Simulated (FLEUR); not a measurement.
## GaFe3: a list in the functional

Aim: see how far the moments and order energies of GaFe3 move with the functional, and what each set costs.

Main program and level: FLEUR MaX-R8.1; several functionals; all-electron FLAPW, Dirac cores, scalar-relativistic bands.

## (1) Starting point

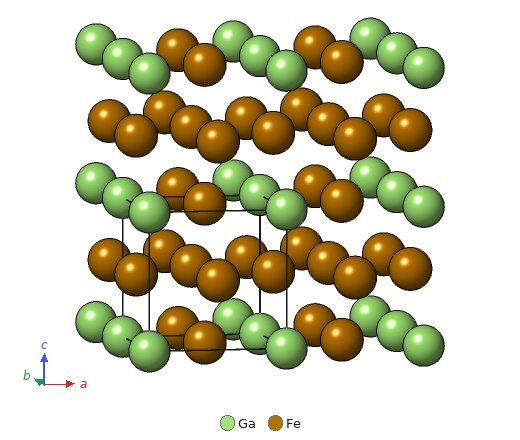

Start, viewed slightly off an axis; gallium green, iron orange. 2×2×2 cells are drawn. Some periodic images of atoms are drawn too.

## (2) Set 1 (LDA (VWN)), start ferro +++

Each set takes another functional on the same cell and mesh.

inpgen writes inp.xml from crystal.txt; cutoffs, mixing, functional, smearing and local orbitals are then set in the file. The k list default-1 (kpts.xml, not shown) is a Γ-centred 8×8×8 mesh; where the ranks do not divide the number of points, some are split in two of half the weight.

File inp.xml:

```
<?xml version="1.0" encoding="UTF-8" standalone="no"?>
<fleurInput fleurInputVersion="0.39">
   <comment>
      GaFe3
   </comment>
   <calculationSetup>
      <cutoffs Kmax="3.6" Gmax="14.4" GmaxXC="14.4" numbands="0"/>
      <scfLoop itmax="90" minDistance="0.00002" maxIterBroyd="15" imix="Anderson" alpha="0.05" precondParam="0.0" spinf="2.0" sdNocoIR="T"/>
      <coreElectrons ctail="T" frcor="F" kcrel="0" coretail_lmax="0"/>
      <xcFunctional name="vwn" relativisticCorrections="F"/>
      <magnetism jspins="2"/>
      <soc l_soc="F" theta="0.0" phi="0.0" spav="F"/>
      <expertModes spex="0" secvar="F"/>
      <geometryOptimization l_f="F" forcealpha="1.0" forcemix="BFGS" epsdisp="0.00001" epsforce="0.00001"/>
      <ldaU l_linMix="F" mixParam="0.05" spinf="1.0"/>
   </calculationSetup>
   <cell>
      <bzIntegration valenceElectrons="61.0" mode="hist" fermiSmearingEnergy="0.00183747">
         <kPointListSelection listName="default-1"/>
         <xi:include xmlns:xi="http://www.w3.org/2001/XInclude" href="kpts.xml"> </xi:include>
      </bzIntegration>
      <xi:include xmlns:xi="http://www.w3.org/2001/XInclude" href="sym.xml"> </xi:include>
      <bulkLattice scale="1.0">
         <bravaisMatrix>
            <row-1>    6.9938763871446001     0.0000000000000000     0.0000000000000000</row-1>
            <row-2>    0.0000000000000000     6.9938763871446001     0.0000000000000000</row-2>
            <row-3>    0.0000000000000000     0.0000000000000000     6.9938763871446001</row-3>
         </bravaisMatrix>
      </bulkLattice>
   </cell>
   <atomSpecies>
      <species name="Gallium (Ga)" element="Ga" atomicNumber="31">
         <mtSphere radius="2.41" gridPoints="797" logIncrement="0.016"/>
         <atomicCutoffs lmax="10" lnonsphr="8"/>
         <electronConfig flipSpins="F">
            <coreConfig>(1s1/2) (2s1/2) (2p1/2) (2p3/2) (3s1/2) (3p1/2) (3p3/2)</coreConfig>
            <valenceConfig>(4s1/2) (3d3/2) (3d5/2) (4p1/2) (4p3/2)</valenceConfig>
            <stateOccupation state="(4p1/2)" spinUp="0.166667" spinDown="0.166667"/>
            <stateOccupation state="(4p3/2)" spinUp="0.333333" spinDown="0.333333"/>
         </electronConfig>
         <energyParameters s="4" p="4" d="3" f="4"/>
      </species>
      <species name="Iron (Fe) 2.800" element="Fe" atomicNumber="26">
         <mtSphere radius="2.41" gridPoints="797" logIncrement="0.015"/>
         <atomicCutoffs lmax="10" lnonsphr="8"/>
         <electronConfig flipSpins="F">
            <coreConfig>(1s1/2) (2s1/2) (2p1/2) (2p3/2)</coreConfig>
            <valenceConfig>(3s1/2) (3p1/2) (3p3/2) (4s1/2) (3d3/2) (3d5/2)</valenceConfig>
            <stateOccupation state="(3d3/2)" spinUp="1.4" spinDown="1.0"/>
            <stateOccupation state="(3d5/2)" spinUp="3.0" spinDown="0.6"/>
         </electronConfig>
         <energyParameters s="4" p="4" d="3" f="4"/>
         <lo type="SCLO" l="0" n="3" eDeriv="0"/>
         <lo type="SCLO" l="1" n="3" eDeriv="0"/>
      </species>
   </atomSpecies>
   <atomGroups>
      <atomGroup species="Gallium (Ga)">
         <relPos label="                   1">.0000000000 .0000000000 .0000000000</relPos>
         <force calculate="T" relaxXYZ="TTT"/>
      </atomGroup>
      <atomGroup species="Iron (Fe) 2.800">
         <relPos label="                   2">.0000000000 1.000/2.000 1.000/2.000</relPos>
         <relPos label="                   3">1.000/2.000 .0000000000 1.000/2.000</relPos>
         <relPos label="                   4">1.000/2.000 1.000/2.000 .0000000000</relPos>
         <force calculate="T" relaxXYZ="TTT"/>
      </atomGroup>
   </atomGroups>
   <output dos="F" band="F" slice="F">
      <bandDOS minEnergy="-.5*Htr" maxEnergy="0.5*Htr" sigma="0.015" storeEVData="T"/>
      <plotting iplot="0" polar="F">
         <plot TwoD="T" vec1="  1.0  0.0  0.0" vec2="  0.0  1.0  0.0" vec3="  0.0  0.0  1.0" zero="  0.0  0.0  0.0" file="plot"/>
      </plotting>
      <moessbauerParams electricFieldGradient="F" isomerShift="F" coreHyperfine="F" valenceHyperfine="F"/>
   </output>
</fleurInput>
```

File crystal.txt:

```
GaFe3
&input film=F cartesian=F /
3.70100000000  0.00000000000  0.00000000000
0.00000000000  3.70100000000  0.00000000000
0.00000000000  0.00000000000  3.70100000000
1.8897261246
1.0 1.0 1.0

4
31 0.00000000000  0.00000000000  0.00000000000
26 0.00000000000  0.50000000000  0.50000000000 : 2.800
26 0.50000000000  0.00000000000  0.50000000000 : 2.800
26 0.50000000000  0.50000000000  0.00000000000 : 2.800

&kpt div1=8 div2=8 div3=8 gamma=T /
```

Command:

```bash
> OMP_NUM_THREADS=1 inpgen -f crystal.txt > inpgen.log  # inp.xml is then edited as shown
> OMP_NUM_THREADS=1 mpirun -n 2 fleur_MPI > fleur.log
```

What it wrote:

```text
Welcome to FLEUR        (www.flapw.de)
      MaX-Release 8.1          (www.max-centre.eu)

 ========== k-point set info ==========
 Selected k-point list: default-1
 k-point list type: mesh
 0 x 0 x 0
 Number of k points: 36

 ------------Calculation Setup---------------------------
 Number of MPI-tasks      :            2
 Number of PE/node        :            2
 Number of OMP-threads    :            1
 k-points in parallel     :            2
 pe's per k-point         :            1
 No of k-point loops      :           18
 Eigenvalue solver        :       lapack
 Number of basis functions:          310
 Approximate size of matrices (H+S) per k-point:         0.001 GB
 --------------------------------------------------------
 Iteration:     1   Distance:      11.85226299 me/bohr^3
 Iteration:     2   Distance:      11.28635201 me/bohr^3
 Iteration:     3   Distance:       7.37220009 me/bohr^3
 Iteration:     4   Distance:       4.24232571 me/bohr^3
 Iteration:     5   Distance:       3.62269554 me/bohr^3
 Iteration:     6   Distance:       1.04953796 me/bohr^3
 Iteration:     7   Distance:       0.76033550 me/bohr^3
 Iteration:     8   Distance:       0.17654104 me/bohr^3
 Iteration:     9   Distance:       0.15778647 me/bohr^3
 Iteration:    10   Distance:       0.06248470 me/bohr^3
 Iteration:    11   Distance:       0.02951306 me/bohr^3
 Iteration:    12   Distance:       0.01327834 me/bohr^3
 Iteration:    13   Distance:       0.00589517 me/bohr^3
 Iteration:    14   Distance:       0.00346813 me/bohr^3
 Iteration:    15   Distance:       0.00115713 me/bohr^3
 Iteration:    16   Distance:       0.00110501 me/bohr^3
 Iteration:    17   Distance:       0.00048702 me/bohr^3
 Iteration:    18   Distance:       0.00024116 me/bohr^3
 Iteration:    19   Distance:       0.00006136 me/bohr^3
 Iteration:    20   Distance:       0.00001500 me/bohr^3

 ********************************************************************
 Run finished successfully
 Stop message:
   all done
 ********************************************************************

--- out.xml (last complete iteration) ---
<iteration numberForCurrentRun="   20" overallNumber="   20">
         [... left out ...]
         <bandgap value="0.0055072982" units="eV"/>
         <sumValenceSingleParticleEnergies value="-41.7077735933" units="Htr"/>
         <FermiEnergy value="0.3280860950" units="Htr"/>
         <valenceDensity>
            <mtCharges spin="1">
               <mtCharge atomType="1" total="5.9065368" s="0.4592184" p="0.4258383" d="4.9977507" f="0.0179760"/>
               <mtCharge atomType="2" total="8.7640722" s="1.2118929" p="3.2133909" d="4.3204513" f="0.0140178"/>
            </mtCharges>
            <mtCharges spin="2">
               <mtCharge atomType="1" total="6.0189293" s="0.4671788" p="0.5521234" d="4.9829589" f="0.0134365"/>
               <mtCharge atomType="2" total="6.3781186" s="1.2091788" p="3.2173526" d="1.9371187" f="0.0117631"/>
            </mtCharges>
            <spinDependentCharge spin="1" total="33.9920854" interstitial="1.7933321" mtSpheres="32.1987533"/>
            <spinDependentCharge spin="2" total="27.0079146" interstitial="1.8546295" mtSpheres="25.1532852"/>
            <totalCharge value="61.0000000000"/>
         </valenceDensity>
         [... left out ...]
         <magneticMomentsInMTSpheres units="muBohr">
            <globalMagMoment atomType="1" vec="0.00000   0.00000  -0.11239"/>
            <localMagMoment atomType="1" vec="0.00000   0.00000  -0.11239"/>
            <globalMagMoment atomType="2" vec="0.00000   0.00000   2.38595"/>
            <localMagMoment atomType="2" vec="0.00000   0.00000   2.38595"/>
         </magneticMomentsInMTSpheres>
         [... left out ...]
         <totalEnergy value="    -5753.1237122453" units="Htr">
            <sumOfEigenvalues value="    -3313.6241654555">
               <coreElectrons value="-3271.9163918621"/>
               <valenceElectrons value="-41.7077735933"/>
            </sumOfEigenvalues>
            <densityCoulombPotentialIntegral value="-8844.5361733415"/>
            <densityEffectivePotentialIntegral value="-9154.2228285333"/>
            <chargeDenXCDenIntegral value="-233.9273722403"/>
            <FockExchangeEnergyValence value="0.0000000000"/>
            <FockExchangeEnergyCore value="0.0000000000"/>
         [... left out ...]
            <tkbTimesEntropy value="0.0005339434"/>
            <freeEnergy value="-5753.1242461887"/>
            <extrapolationTo0K value="-5753.1239792170"/>
         </totalEnergy>
         <densityConvergence units="me/bohr^3">
            <chargeDensity spin="1" distance="0.0000093477"/>
            <chargeDensity spin="2" distance="0.0000097021"/>
            <overallChargeDensity distance="0.0000149999"/>
            <spinDensity distance="0.0000117485"/>
         </densityConvergence>
      </iteration>
```

It took 47 s on 2 MPI ranks of Arm Neoverse V2, shared host; peak memory 0.14 GiB; 94 s of CPU time.

Spin moment in the muffin-tin sphere by atom:

| atom | spin moment in the muffin-tin sphere (μB) |
| --- | --- |
| Ga1 | -0.11 |
| Fe2 | 2.39 |
| Fe3 | 2.39 |
| Fe4 | 2.39 |

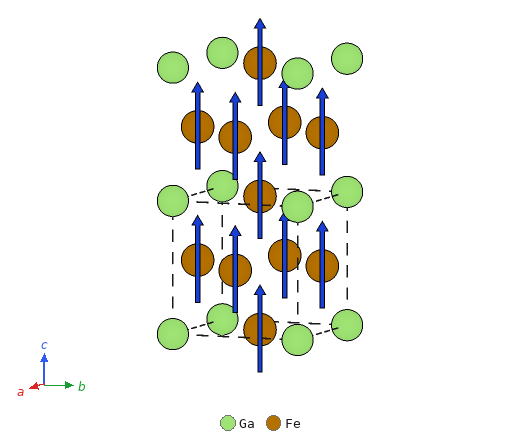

Spin moment in the muffin-tin sphere as arrows, the longest 2.39 μB. Up and down stand for the sign. Arrows give size and sign along the axis of quantisation, drawn up and down the page. 1×1×2 cells are drawn. Some periodic images of atoms are drawn too.

This step gave:

```
free energy                                                       : -156550.4860 eV
program's band gap on this mesh (in a metal only a level spacing) : 0.005507 eV
magnetization                                                     : 6.984 μB
final state                                                       : ferromagnetic, with opposed induced moments
```

After 20 cycles the largest moment stands at 2.39 μB.

## (3) Set 1 (LDA (VWN)), start ferri ++-

The second start gives the energy difference between the two end states, the quantity that is followed from set to set.

inp.xml: that of step 2 with these lines changed.

```diff
@@ -55,2 +55,15 @@
       </species>
+      <species name="Iron (Fe) -2.800" element="Fe" atomicNumber="26">
+         <mtSphere radius="2.41" gridPoints="797" logIncrement="0.015"/>
+         <atomicCutoffs lmax="10" lnonsphr="8"/>
+         <electronConfig flipSpins="F">
+            <coreConfig>(1s1/2) (2s1/2) (2p1/2) (2p3/2)</coreConfig>
+            <valenceConfig>(3s1/2) (3p1/2) (3p3/2) (4s1/2) (3d3/2) (3d5/2)</valenceConfig>
+            <stateOccupation state="(3d3/2)" spinUp="1.0" spinDown="1.4"/>
+            <stateOccupation state="(3d5/2)" spinUp="0.6" spinDown="3.0"/>
+         </electronConfig>
+         <energyParameters s="4" p="4" d="3" f="4"/>
+         <lo type="SCLO" l="0" n="3" eDeriv="0"/>
+         <lo type="SCLO" l="1" n="3" eDeriv="0"/>
+      </species>
    </atomSpecies>
@@ -64,2 +77,5 @@
          <relPos label="                   3">1.000/2.000 .0000000000 1.000/2.000</relPos>
+         <force calculate="T" relaxXYZ="TTT"/>
+      </atomGroup>
+      <atomGroup species="Iron (Fe) -2.800">
          <relPos label="                   4">1.000/2.000 1.000/2.000 .0000000000</relPos>
```

crystal.txt: that of step 2 with these lines changed.

```diff
@@ -12,3 +12,3 @@
 26 0.50000000000  0.00000000000  0.50000000000 : 2.800
-26 0.50000000000  0.50000000000  0.00000000000 : 2.800
+26 0.50000000000  0.50000000000  0.00000000000 : -2.800
```

What it wrote:

```text
[banner, memory and clock lines left out]
Welcome to FLEUR        (www.flapw.de)
      MaX-Release 8.1          (www.max-centre.eu)

 ========== k-point set info ==========
 Selected k-point list: default-1
 k-point list type: mesh
 0 x 0 x 0
 Number of k points: 76

 [... set-up left out ...]
 Iteration:     1   Distance:      14.33871182 me/bohr^3
 Iteration:     2   Distance:      13.68556231 me/bohr^3
 Iteration:     3   Distance:       9.90539492 me/bohr^3
 Iteration:     4   Distance:       7.90864676 me/bohr^3
 Iteration:     5   Distance:       3.61897820 me/bohr^3
 Iteration:     6   Distance:       2.90025287 me/bohr^3
 Iteration:     7   Distance:       2.20292011 me/bohr^3
 Iteration:     8   Distance:       1.99338169 me/bohr^3
[... lines left out ...]
[... 14 iterations left out ...]
[... lines left out ...]
 Iteration:    29   Distance:       0.00008959 me/bohr^3
 Iteration:    30   Distance:       0.00008297 me/bohr^3
 Iteration:    31   Distance:       0.00007884 me/bohr^3
 Iteration:    32   Distance:       0.00003092 me/bohr^3
 Iteration:    33   Distance:       0.00002611 me/bohr^3
 Iteration:    34   Distance:       0.00001713 me/bohr^3

 ********************************************************************
 Run finished successfully
 Stop message:
   all done
 ********************************************************************

--- out.xml (last complete iteration) ---
<iteration numberForCurrentRun="   34" overallNumber="   34">
         [... left out ...]
         <bandgap value="0.0036856857" units="eV"/>
         <sumValenceSingleParticleEnergies value="-41.7943668134" units="Htr"/>
         <FermiEnergy value="0.3290791758" units="Htr"/>
         [... left out ...]
         <magneticMomentsInMTSpheres units="muBohr">
            <globalMagMoment atomType="1" vec="0.00000   0.00000  -0.02168"/>
            <globalMagMoment atomType="2" vec="0.00000   0.00000   2.06912"/>
            <globalMagMoment atomType="3" vec="0.00000   0.00000  -2.03098"/>
         </magneticMomentsInMTSpheres>
         [... left out ...]
         <totalEnergy value="    -5753.0963160795" units="Htr">
            <sumOfEigenvalues value="    -3313.8441895906">
               <coreElectrons value="-3272.0498227772"/>
               <valenceElectrons value="-41.7943668134"/>
            </sumOfEigenvalues>
         [... left out ...]
            <freeEnergy value="-5753.0980008704"/>
            <extrapolationTo0K value="-5753.0971584750"/>
         </totalEnergy>
         <densityConvergence units="me/bohr^3">
            <chargeDensity spin="1" distance="0.0000094268"/>
            <chargeDensity spin="2" distance="0.0000105757"/>
            <overallChargeDensity distance="0.0000103955"/>
            <spinDensity distance="0.0000171275"/>
         </densityConvergence>
      </iteration>
```

It took 2.4 min on 2 MPI ranks; peak memory 0.18 GiB.

Spin moment in the muffin-tin sphere by atom:

| atom | spin moment in the muffin-tin sphere (μB) |
| --- | --- |
| Ga1 | -0.02 |
| Fe2 | 2.07 |
| Fe3 | 2.07 |
| Fe4 | -2.03 |

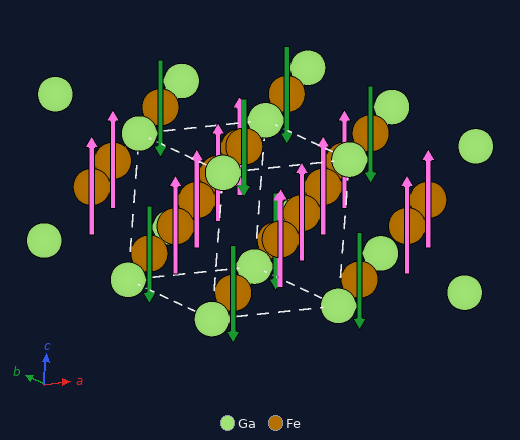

Spin moment in the muffin-tin sphere as arrows, the longest 2.07 μB. Up and down stand for the sign. Arrows give size and sign along the axis of quantisation, drawn up and down the page. The two directions have two colours. 2×2×1 cells are drawn. Some periodic images of atoms are drawn too.

This step gave:

- free energy: -156549.7718 eV
- program's band gap on this mesh (in a metal only a level spacing): 0.003686 eV
- magnetization: 2.072 μB
- final state: ferrimagnetic

This start lies +238.1 meV a seeded atom from the first; its largest moment is 2.07 μB.

## (4) Set 2 (PBE), start ferro +++

inp.xml: that of step 3 with these lines changed.

```diff
@@ -9,3 +9,3 @@
       <coreElectrons ctail="T" frcor="F" kcrel="0" coretail_lmax="0"/>
-      <xcFunctional name="vwn" relativisticCorrections="F"/>
+      <xcFunctional name="pbe" relativisticCorrections="F"/>
       <magnetism jspins="2"/>
@@ -55,15 +55,2 @@
       </species>
-      <species name="Iron (Fe) -2.800" element="Fe" atomicNumber="26">
-         <mtSphere radius="2.41" gridPoints="797" logIncrement="0.015"/>
-         <atomicCutoffs lmax="10" lnonsphr="8"/>
-         <electronConfig flipSpins="F">
-            <coreConfig>(1s1/2) (2s1/2) (2p1/2) (2p3/2)</coreConfig>
-            <valenceConfig>(3s1/2) (3p1/2) (3p3/2) (4s1/2) (3d3/2) (3d5/2)</valenceConfig>
-            <stateOccupation state="(3d3/2)" spinUp="1.0" spinDown="1.4"/>
-            <stateOccupation state="(3d5/2)" spinUp="0.6" spinDown="3.0"/>
-         </electronConfig>
-         <energyParameters s="4" p="4" d="3" f="4"/>
-         <lo type="SCLO" l="0" n="3" eDeriv="0"/>
-         <lo type="SCLO" l="1" n="3" eDeriv="0"/>
-      </species>
    </atomSpecies>
@@ -77,5 +64,2 @@
          <relPos label="                   3">1.000/2.000 .0000000000 1.000/2.000</relPos>
-         <force calculate="T" relaxXYZ="TTT"/>
-      </atomGroup>
-      <atomGroup species="Iron (Fe) -2.800">
          <relPos label="                   4">1.000/2.000 1.000/2.000 .0000000000</relPos>
```

crystal.txt: that of step 3 with these lines changed.

```diff
@@ -12,3 +12,3 @@
 26 0.50000000000  0.00000000000  0.50000000000 : 2.800
-26 0.50000000000  0.50000000000  0.00000000000 : -2.800
+26 0.50000000000  0.50000000000  0.00000000000 : 2.800
```

What it wrote:

```text
[banner, memory and clock lines left out]
Welcome to FLEUR        (www.flapw.de)
      MaX-Release 8.1          (www.max-centre.eu)

 ========== k-point set info ==========
 Selected k-point list: default-1
 k-point list type: mesh
 0 x 0 x 0
 Number of k points: 36

 [... set-up left out ...]
 Iteration:     1   Distance:      10.94886490 me/bohr^3
 Iteration:     2   Distance:      10.46070456 me/bohr^3
 Iteration:     3   Distance:       7.07811833 me/bohr^3
 Iteration:     4   Distance:       4.28420190 me/bohr^3
 Iteration:     5   Distance:       4.03461386 me/bohr^3
[...]
<sumOfEigenvalues value="    -3318.8751942762">
               <coreElectrons value="-3277.6038237788"/>
               <valenceElectrons value="-41.2713704973"/>
            </sumOfEigenvalues>
         [... left out ...]
            <freeEnergy value="-5762.5492646329"/>
            <extrapolationTo0K value="-5762.5490094214"/>
         </totalEnergy>
         <densityConvergence units="me/bohr^3">
            <chargeDensity spin="1" distance="0.0000038378"/>
            <chargeDensity spin="2" distance="0.0000044133"/>
            <overallChargeDensity distance="0.0000063206"/>
            <spinDensity distance="0.0000053351"/>
         </densityConvergence>
      </iteration>
```

It took 54 s on 2 MPI ranks; peak memory 0.17 GiB; 1.8 min of CPU time.

Read from the output:

| Property | Result |
| --- | --- |
| free energy | -156806.9538 eV |
| program's band gap on this mesh (in a metal only a level spacing) | 0.06148 eV |
| magnetization | 7.029 μB |
| final state | ferromagnetic, with opposed induced moments |
| largest moment | 2.438 μB |

The largest moment moves by +0.05 μB from set 1, at 1.1 times its CPU time.

(Continued in part 2 of 3.)

[Logs and program files are shortened in this print: banners, set-up blocks, solver, clock and traceback lines can be left out without a mark of their own.]

[Logs are printed without paths, hosts, clocks, repeated set-up lines and the standing remarks that a program may print on its own settings, such as how far it seeks lower states.]

[Hosts, paths, dates, database ids (printed as entryN), source tags and the programs' standing remarks are cut or masked in the printed files.]

[Where a cell is said to come from a database of computed structures, the database is the Materials Project.]
